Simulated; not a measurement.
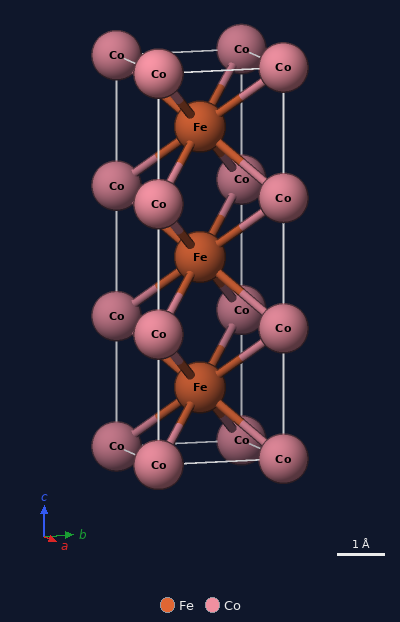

*The structure as given in the input (ball-and-stick view of the cell of the calculation, seen slightly off an axis).*

Near neighbours in the crystal (not all of them lie inside the picture): Fe has 8 Co at 2.46 Å; Co has 8 Fe at 2.46 Å.

# Single-point calculation of FeCo

The run: single-point calculation of FeCo (6 atoms in the cell). Method and program: DFT PBE, scalar-relativistic, plane waves, PAW, PAW set soft_1, spin-polarised.

The structure derives from an entry of the Crystallography Open Database. Figures and captions count atoms from 1; the log counts them from 0 in places.

Log:
```
Engine: dft, x86_64-unknown-linux-gnu
Pseudopotentials: kind: paw
Pseudopotential: Fe, paw, valence charge 16, recommended cutoff 420 eV (normal), [file]
Pseudopotential: Co, paw, valence charge 17, recommended cutoff 420 eV (normal), [file]
Functional definition: PBE
  parameter kappa = 0.804
  parameter beta = 0.06672455060314922
  exchange = pbe_x(kappa = kappa, mu = beta*pi^2/3)
  correlation = pbe_c(beta = beta)
Crystal: 6 atoms, lattice volume = 69.041 Å³
Basis set: ecut = 520 eV, 1879 PW (Γ), exchange–correlation on 48×48×128 points (8 copies of the dense FFT grid, shifted against one another)
Bands: 69, of which v1, the nominal top of the filled ones, is band 50 counted from 1 (49 counted from 0)
Symmetry: 48 space group operations
Space group: Pm-3m (ITA 221), of the structure as read, at distance tolerance 4.1e-5 Å
Magnetic group: BNS 221.92 (UNI 1594), of the structure as read, at distance tolerance 4.1e-5 Å
k-points: 108 of 1125
Non-local potential: Fe, projectors of the file, l = 0: 3, l = 1: 2, l = 2: 3, l = 3: 1
Non-local potential: Co, projectors of the file, l = 0: 3, l = 1: 2, l = 2: 3, l = 3: 1
PAW form: soft (Blöchl's): semilocal exchange-correlation on the pseudo side does not see the compensation charge
PAW one-centre angular grid: Fe, 590 points (default); XC on 64 Gauss nodes
PAW one-centre angular grid: Co, 590 points (default); XC on 64 Gauss nodes
Initial density: superposition of atomic densities (chi_scale 0.1, normalization cell)
Starting moments: Σ|m| = 15.3 μB on 6 of 6 sites
Initial wavefunctions: pseudopotential atomic-orbital guess
Functional: x = pbe(κ = 0.804, μ = 0.2195149727645171), c = pbe(β = 0.06672455060314922)
SCF iter   1: F=—  HF=-28818.954958 eV  |F-HF|=—  |Δ(HF+E_count)|=         —  Δρ=7.43e-2 (↑3.47e-2 ↓7.43e-2)  dr2=5.00e0  dr2_m=5.18e-1  M=14.193 μB ∫|m|=14.444 μB  β_m=0.30  ethr=3.10e-3  ⟨swp⟩=5.0  Hψ=46613  notcnv=0  defer=251
Mixer restart at iter 1: flushing history
preconditioner: auto → Kerker (q_TF=auto, 2.897 Å⁻¹)  [metal: Δε(μ)=0.030 eV  Ē_g=8.579 eV  σ=0.150 eV  W_gap=0.11  n_scr=26 (ndim 8)  ℏωp=31.9 eV  f_vac=0.000  D(μ)=3.06/eV (n_scr^D=26)]
spin=Collinear: Kerker preconditioning applied to the charge; magnetization (m = ρ↑ − ρ↓) channel mixes plain (no charge-response kernel on spin).
SCF iter   2: F=—  HF=-28817.230680 eV  |F-HF|=—  |Δ(HF+E_count)|=    1.72e0  Δρ=3.63e-2 (↑2.05e-2 ↓3.63e-2)  dr2=6.49e-1  dr2_m=3.34e-1  M=14.211 μB ∫|m|=14.575 μB  β_m=0.37  ethr=3.10e-3  ⟨swp⟩=2.6  Hψ=24413  notcnv=0  defer=1615
SCF iter   3: F=—  HF=-28818.734219 eV  |F-HF|=—  |Δ(HF+E_count)|=    1.50e0  Δρ=1.86e-2 (↑1.86e-2 ↓1.74e-2)  dr2=1.54e-1  dr2_m=1.22e-1  M=14.049 μB ∫|m|=14.553 μB  β_m=0.62  ethr=6.56e-4  ⟨swp⟩=2.2  Hψ=19870  notcnv=0  defer=1614
SCF iter   4: F=—  HF=-28820.138140 eV  |F-HF|=—  |Δ(HF+E_count)|=    1.40e0  Δρ=1.69e-2 (↑1.53e-2 ↓1.69e-2)  dr2=4.12e-1  dr2_m=1.38e-2  M=13.774 μB ∫|m|=14.451 μB  β_m=0.66  ethr=1.56e-4  ⟨swp⟩=2.5  Hψ=25522  notcnv=0  defer=1657
SCF iter   5: F=—  HF=-28820.343605 eV  |F-HF|=—  |Δ(HF+E_count)|=   2.05e-1  Δρ=9.06e-3 (↑9.06e-3 ↓6.84e-3)  dr2=1.11e-1  dr2_m=2.08e-3  M=13.663 μB ∫|m|=14.419 μB  β_m=0.63  ethr=1.56e-4  ⟨swp⟩=2.1  Hψ=25071  notcnv=0  defer=1657
SCF iter   6: F=—  HF=-28820.364116 eV  |F-HF|=—  |Δ(HF+E_count)|=   2.05e-2  Δρ=2.29e-3 (↑2.29e-3 ↓2.28e-3)  dr2=5.97e-3  dr2_m=1.58e-3  M=13.624 μB ∫|m|=14.400 μB  β_m=0.82  ethr=1.13e-4  ⟨swp⟩=2.0  Hψ=23064  notcnv=0  defer=1663
SCF iter   7: F=—  HF=-28820.372004 eV  |F-HF|=—  |Δ(HF+E_count)|=   7.89e-3  Δρ=1.40e-3 (↑3.83e-4 ↓1.40e-3)  dr2=1.50e-3  dr2_m=3.56e-4  M=13.597 μB ∫|m|=14.402 μB  β_m=0.76  ethr=6.03e-6  ⟨swp⟩=2.0  Hψ=22036  notcnv=0  defer=1663
SCF iter   8: F=—  HF=-28820.371735 eV  |F-HF|=—  |Δ(HF+E_count)|=   2.69e-4  Δρ=5.95e-4 (↑3.62e-4 ↓5.95e-4)  dr2=1.88e-4  dr2_m=5.98e-5  M=13.596 μB ∫|m|=14.402 μB  β_m=0.88  ethr=1.51e-6  ⟨swp⟩=2.2  Hψ=20976  notcnv=0  defer=1663
SCF iter   9: F=—  HF=-28820.371857 eV  |F-HF|=—  |Δ(HF+E_count)|=   1.22e-4  Δρ=2.22e-4 (↑7.70e-5 ↓2.22e-4)  dr2=3.99e-5  dr2_m=4.31e-6  M=13.593 μB ∫|m|=14.400 μB  β_m=0.94  ethr=1.90e-7  ⟨swp⟩=2.0  Hψ=20475  notcnv=0  defer=1663
SCF iter  10: F=—  HF=-28820.371861 eV  |F-HF|=—  |Δ(HF+E_count)|=   3.51e-6  Δρ=8.18e-5 (↑8.18e-5 ↓2.71e-5)  dr2=2.89e-6  dr2_m=8.47e-7  M=13.594 μB ∫|m|=14.400 μB  β_m=0.90  ethr=4.03e-8  ⟨swp⟩=2.1  Hψ=19446  notcnv=0  defer=1663
SCF iter  11: F=—  HF=-28820.371860 eV  |F-HF|=—  |Δ(HF+E_count)|=   1.06e-6  Δρ=2.55e-5 (↑1.37e-5 ↓2.55e-5)  dr2=5.19e-7  dr2_m=9.19e-8  M=13.594 μB ∫|m|=14.400 μB  β_m=0.95  ethr=2.92e-9  ⟨swp⟩=2.0  Hψ=25141  notcnv=0  defer=1663
SCF iter  12: F=—  HF=-28820.371860 eV  |F-HF|=—  |Δ(HF+E_count)|=   2.41e-7  Δρ=7.76e-6 (↑3.00e-6 ↓7.76e-6)  dr2=5.57e-8  dr2_m=4.26e-9  M=13.594 μB ∫|m|=14.400 μB  β_m=0.97  ethr=5.24e-10  ⟨swp⟩=2.0  Hψ=20545  notcnv=0  defer=1663
SCF iter  13: F=-28820.371860 eV  HF=-28820.371860 eV  |F-HF|=7.50e-9  |Δ(HF+E_count)|=   2.51e-9  Δρ=3.32e-6 (↑9.38e-7 ↓3.32e-6)  dr2=9.08e-9  dr2_m=1.09e-9  M=13.594 μB ∫|m|=14.400 μB  ethr=5.63e-11  ⟨swp⟩=11.1  Hψ=104427  notcnv=0
SCF 1 converged in 13 iterations: F = -28820.371860 eV  dr2 = 9.08e-9
  greatest PAW one-centre occupation: 1.001 electrons in one spin orbital (limit 2), on the Co atom at site 5 (counted from 0), in its partial waves of l = 1
```

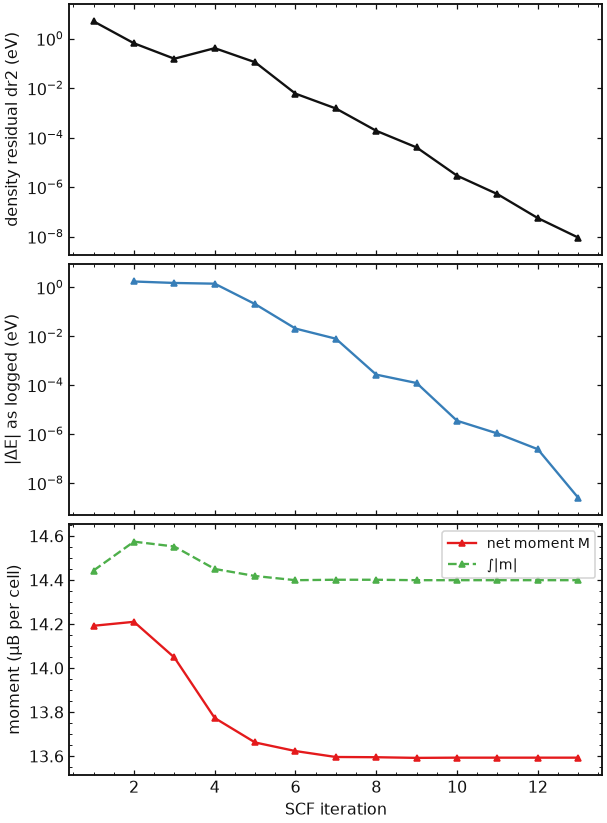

*Convergence of the self-consistent field: density residual dr2, size of the energy change and magnetic moment against the SCF iteration.*

The residual comes down, with one marked jump up, by a factor of about 2.5, at step 4. The net moment goes from 14.2 to 13.6 μB per cell.

```
SCF converged after 13 iterations
Magnetization: 13.5937 μB (56.2968 up, 42.7032 down)
Absolute magnetization: 14.4062 μB (∫|ρ↑−ρ↓|, with the PAW one-centre terms)
Spin contamination: 0.2508 ħ² per cell (⟨S²⟩ above its minimum at these occupations)
Per-site moments (μB) at R_I (Å): [(2.8064969796572865, 1.0161291094159415), (2.8064969796572865, 1.0161291094159415), (2.8064969796572865, 1.0161291094159413), (1.8304763310594627, 1.0161291094159415), (1.8304763310594632, 1.0161291094159413), (1.8304763310594627, 1.0161291094159415)]
Free energy (F): -28820.371860 eV
Harris-Foulkes:  -28820.371860 eV  (|F-HF|=7.50e-9)
Internal energy: -28820.324038 eV  (E = F + TS)
E sigma→0 (E₀):  -28820.347949 eV
Entropy (-TS):   -0.047822 eV (-7.970 meV/atom)
Fermi energy:    18.307711 eV
--- Per-component energies (eV) ---
  E_band       = -1447.571036
  E_kinetic    = 1858.379896
  E_local      = -14599.478517  (includes V_loc(G=0)·N_el)
  E_nonlocal   = 2175.874442
  E_hartree    = 6269.141074
  E_xc         = -606.793227
  E_vxc        = -779.997375  (∫ρ·V_xc dr)
  E_paw        = -8862.487350  (= ΣΔE_a)
  E_vpaw       = -2640.620742  (= ΣTr[D̂ρ^β])
  E_aug_tail   = -0.002789  (compensation charges beyond the density's cutoff)
  E_ewald      = -15054.957564
  E_smearing   = -0.047822  (= −TS)
  E_closure    = 0.000000  (closes the sum)
  Σ components = -28820.371860   (vs F -28820.371860, Δ=0.00e0)
--- Forces (eV/Å), atoms counted from 1 ---
  atom   1  Fe    -0.00000000    -0.00000000    -0.00000000
  atom   2  Fe     0.00000000    -0.00000000     0.00000000
  atom   3  Fe     0.00000000     0.00000000     0.00000000
  atom   4  Co     0.00000000     0.00000000     0.00000000
  atom   5  Co     0.00000000     0.00000000    -0.00000000
  atom   6  Co     0.00000000     0.00000000     0.00000000
  max |Σ_I F_I| component: 1.57e-26 eV/Å
--- Stress (GPa, compression-positive) ---
        0.102989      -0.000000       0.000000
       -0.000000       0.102988      -0.000000
        0.000000      -0.000000       0.102988
  P = ⅓ Tr σ = 0.1030 GPa (1.030 kbar)
--- Band table (eV; the first three rows and the last of 216) ---
  k-point 0 ↑: bands = ["-78.1641", "-78.1617", "-78.1617", "-70.6708", "-70.6675", "-70.6675", "-41.4311", "-41.4311", "-41.4041", "-41.4041", "-41.4041", "-41.4000", "-41.4000", "-41.4000", "-41.4000", "-36.7214", "-36.7214", "-36.6736", "-36.6736", "-36.6736", "-36.6726", "-36.6726", "-36.6726", "-36.6726", "9.1683", "11.2418", "11.2418", "12.8602", "12.8602", "13.4229", "13.4229", "13.7060", "13.7060", "15.1864", "15.1864", "15.1864", "15.2721", "15.2721", "15.2721", "15.2721", "15.4309", "15.4309", "15.7243", "15.7243", "16.2416", "16.2416", "16.2416", "16.2416", "16.2846", "16.2846", "16.6407", "16.6407", "16.8372", "16.8372", "17.4046", "17.4046", "17.4046", "20.1977", "20.1977", "27.2740", "27.2740", "27.2740", "30.8018", "30.8018", "30.8018", "30.8018", "32.8773", "32.8773", "33.6541"]
  k-point 1 ↑: bands = ["-78.1640", "-78.1624", "-78.1612", "-70.6706", "-70.6683", "-70.6668", "-41.4367", "-41.4240", "-41.4056", "-41.4038", "-41.4038", "-41.4011", "-41.4011", "-41.3992", "-41.3992", "-36.7312", "-36.7088", "-36.6764", "-36.6735", "-36.6735", "-36.6728", "-36.6728", "-36.6724", "-36.6724", "9.2590", "10.5475", "11.9837", "12.8968", "12.8976", "13.3126", "13.4046", "13.4180", "14.0332", "15.1013", "15.1858", "15.1858", "15.2097", "15.2197", "15.2197", "15.3602", "15.3602", "15.5414", "15.7217", "15.9317", "15.9611", "15.9611", "16.2478", "16.2993", "16.5069", "16.5525", "16.5525", "16.6237", "16.8492", "17.0280", "17.3346", "17.3346", "17.3796", "18.8938", "21.7300", "26.5890", "27.4405", "27.4405", "29.6511", "29.6511", "32.0917", "32.0917", "32.9055", "33.3576", "33.3858"]
  k-point 2 ↑: bands = ["-78.1636", "-78.1630", "-78.1610", "-70.6701", "-70.6693", "-70.6664", "-41.4397", "-41.4165", "-41.4100", "-41.4032", "-41.4032", "-41.4022", "-41.4022", "-41.3987", "-41.3987", "-36.7366", "-36.6957", "-36.6842", "-36.6734", "-36.6734", "-36.6731", "-36.6731", "-36.6722", "-36.6722", "9.5279", "9.9642", "12.6682", "13.0025", "13.0052", "13.1534", "13.1674", "13.1812", "14.3847", "14.7484", "15.1863", "15.1863", "15.1945", "15.1945", "15.2787", "15.3908", "15.4790", "15.4790", "15.7403", "15.7403", "15.9609", "16.1385", "16.1505", "16.3421", "16.4015", "16.4111", "16.8652", "16.8652", "17.1412", "17.1412", "17.1867", "17.2009", "17.3058", "17.9177", "23.4010", "25.0989", "27.9224", "27.9224", "28.6761", "28.6761", "32.9915", "33.1398", "33.4898", "33.4898", "34.2295"]
  k-point 107 ↓: bands = ["-75.9018", "-75.9012", "-75.8993", "-67.3677", "-67.3668", "-67.3633", "-39.2472", "-39.2471", "-39.2457", "-39.2456", "-39.2403", "-39.2402", "-39.2402", "-39.2129", "-39.2052", "-33.5169", "-33.5168", "-33.5167", "-33.5167", "-33.5167", "-33.5167", "-33.5165", "-33.4724", "-33.4599", "14.3103", "14.3718", "14.5883", "14.6710", "15.5854", "15.6358", "15.6358", "15.8517", "15.8592", "15.9220", "15.9335", "16.0005", "16.0357", "16.0357", "16.9863", "17.0119", "17.4083", "17.4145", "18.8563", "18.8911", "18.9472", "18.9543", "18.9543", "18.9625", "19.1834", "19.2949", "19.8045", "19.8052", "19.8324", "19.8324", "20.9362", "21.1037", "21.7383", "21.9506", "25.4501", "25.8727", "25.9084", "26.1305", "26.1975", "26.2237", "26.2237", "27.4478", "27.5120", "27.5120", "28.5081"]
--- Löwdin populations: 6 sites ---
  site symbol       q [e]    m [muB]
     0     Fe     15.7373     2.8701
     1     Fe     15.7373     2.8701
     2     Fe     15.7373     2.8701
     3     Co     16.7712     1.8200
     4     Co     16.7712     1.8200
     5     Co     16.7712     1.8200
  spilling = 0.014894 (of n_electrons = 99.000000)
```

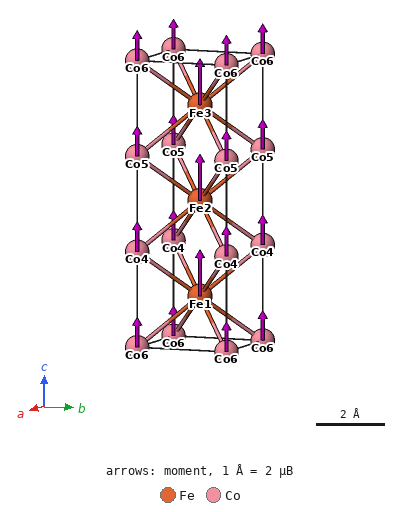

*Magnetic moments of the sites as pink arrows (ball-and-stick view of the cell of the calculation, seen slightly off an axis; atoms are numbered from 1 in the order of the input); small moments hardly show. The run is collinear, so the axis drawn is arbitrary.*

Site moments: all 3 Fe atoms (2.81 μB); all 3 Co atoms (1.83 μB). They are counted near the atoms and needn't add up to the moment of the cell.

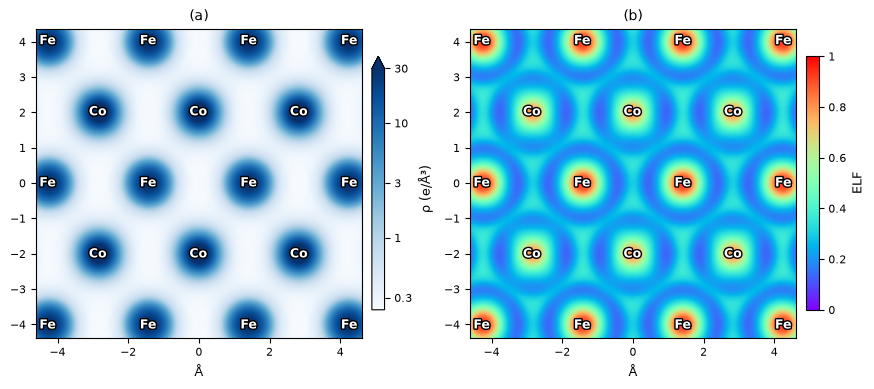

*(a) valence charge density (pseudo); (b) ELF on the (110) plane of the calculation cell.*

The section cuts through Fe and Co sites. Fe–Co (2.46 Å): the density is about 0.35 e/Å³ at the midpoint; the ELF is about 0.25 at the midpoint; no shared electron pair. Away from the nuclei the density in this plane falls to 0.24 e/Å³ at its lowest. The strong features right at Fe and Co lie inside the PAW spheres (semicore, d or f shells) and say nothing about bonding. The fields are those of the smooth PAW valence density.

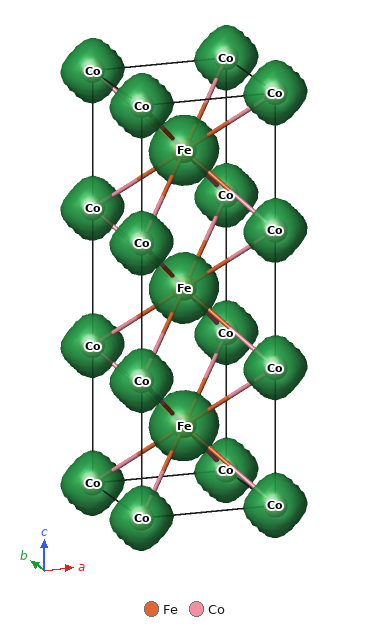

*Isosurface of the spin density at +0.5 e/Å³ (green), seen slightly off an axis. Sticks mark near contacts. The outline is the calculation cell.*

The cell of the calculation (6 atoms) carries 13.6 μB net.

This output came from the following input.

Input:
```yaml
crystal:
  lattice:
    - [0.0, -2.8444238296, 0.0]
    - [0.0, 0.0, -2.8444238296]
    - [8.5332714887, 0.0, 0.0]
  atoms:
    - { symbol: Fe, position: [0.5, 0.5, 0.1666666667], spin: 3.09 }
    - { symbol: Fe, position: [0.5, 0.5, 0.5], spin: 3.09 }
    - { symbol: Fe, position: [0.5, 0.5, 0.8333333333], spin: 3.09 }
    - { symbol: Co, position: [0.0, 1.0, 0.3333333333], spin: 2.01 }
    - { symbol: Co, position: [0.0, 1.0, 0.6666666667], spin: 2.01 }
    - { symbol: Co, position: [0.0, 1.0, 0.0], spin: 2.01 }
basis:
  ecutwfc: 520.0
kpoints:
  mp_grid: { grid: [15, 15, 5] }
hamiltonian:
  xc: pbe
  pseudopotentials: { kind: paw, paw: { folder: soft_1 } }
scf:
  occupations: { method: gaussian, width: 0.15 }
output:
  forces: true
  stress: true
  eigenvalues: true
  populations: true
  write_density: true
  write_potential: true
  elf: true
  volumetric_format: npy
magnetization:
  spin_polarized: true
```

Launched with:
```bash
dft run input.yaml --threads 4 --pin off --max-ram 8192MiB --backend cpu --events-out ev --progress --plain --runs-dir out
```

Results in brief:

```json
{"quantity": "outcome", "value": "converged"}
{"quantity": "space group (tolerance 0.01 Å)", "value": "Pm-3m (221)"}
{"quantity": "electrons treated", "value": "99"}
{"quantity": "free energy", "value": "−28820.3719 eV"}
{"quantity": "Fermi energy", "value": "18.308 eV"}
{"quantity": "gap on the k-point mesh", "value": "none (metallic)"}
{"quantity": "net moment of the cell", "value": "13.59 μB"}
{"quantity": "integrated absolute moment", "value": "14.41 μB"}
{"quantity": "pressure", "value": "0.10 GPa"}
{"quantity": "largest force (length of the vector)", "value": "under 0.001 eV/Å"}
{"quantity": "hardware", "value": "4 threads of AMD EPYC (Zen 3), 32 GiB of memory available, shared host"}
{"quantity": "wall time", "value": "28 s (CPU time 1.8 min)"}
{"quantity": "peak memory", "value": "1.2 GiB"}
```

Remarks:

The electronic state found may not be the lowest one.
